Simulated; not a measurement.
# What the image correction does: F_i in LiTaF₆

An F interstitial, placed in a void with 6 neighbours (F_i) in LiTaF₆ (R3̄), in a supercell of 64 atoms, by LDA. The same total energies are turned into formation energies twice: with the image charges screened by the host's static dielectric constant, and with no image correction.

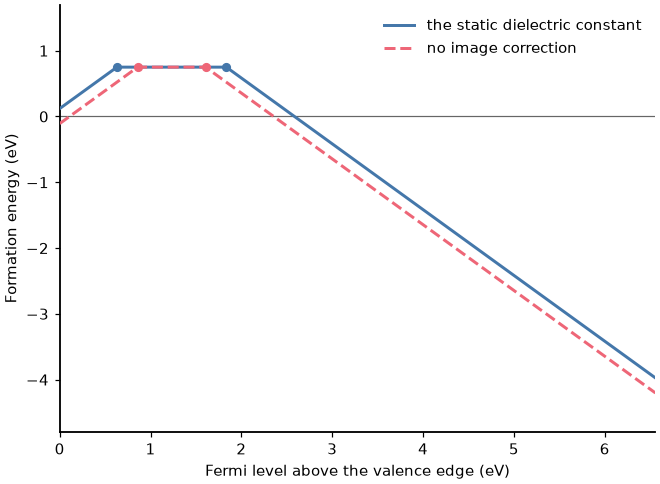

```
charge state  static dielectric constant (eV)  no image correction (eV)  difference (eV)
          +1                             0.12                     −0.11            −0.23
           0                             0.75                      0.75             0.00
          −1                             2.58                      2.36            −0.23
```

A very large dielectric constant was given, which removes the image correction; the state −1 shifts down by 0.23 eV, while the neutral one stays. ε(+1/0) moves from 0.63 to 0.86 eV above the valence edge. Energies are for the Fermi level at the valence edge, with pure elements as references.

Unless a measurement is named, the values are calculated.

Wall times in the study that this comes from, which may hold more runs than are used here, all on 4 threads of Arm Neoverse V2, shared host:

| run | level | formula | atoms | charge | k-mesh | cutoff | wall time |
| --- | --- | --- | --- | --- | --- | --- | --- |
| cell relaxation | LDA | LiTaF6 | 8 | 0 | 7×7×7 | 420 eV | 37 s |
| DFPT phonons | LDA | LiTaF6 | 8 | 0 | 6×6×6 | 420 eV | 2.2 min |
| relaxation of atoms | LDA | Li8Ta8F49 | 65 | -1 | 1×1×1 | 420 eV | 84 s |
| relaxation of atoms | LDA, spin-polarised | Li8Ta8F49 | 65 | 0 | 1×1×1 | 420 eV | 13 min |
| relaxation of atoms | LDA | Li8Ta8F49 | 65 | +1 | 1×1×1 | 420 eV | 3.3 min |
| relaxation of atoms and bands | LDA | LiTaF6 | 8 | 0 | 2×2×2 | 420 eV | 6.4 s |
| SCF | LDA | Li8Ta8F49 | 65 | -1 | 2×2×2 | 420 eV | 70 s |
| SCF and fields at the nuclei | LDA, spin-polarised | Li8Ta8F49 | 65 | 0 | 2×2×2 | 420 eV | 4.1 min |
| SCF | LDA | Li8Ta8F49 | 65 | +1 | 2×2×2 | 420 eV | 87 s |
| SCF and bands | LDA | LiTaF6 | 8 | 0 | 4×4×4 | 420 eV | 6.7 s |
| place-levels (post-processing) | LDA | Li8Ta8F49 | 65 | 0 | – | – | 0.16 s |
| place-levels (post-processing) (altered settings) | LDA | Li8Ta8F49 | 65 | 0 | – | – | 0.16 s |

Each time is that of one step. Some steps read the files of earlier runs, which need not all be listed here.
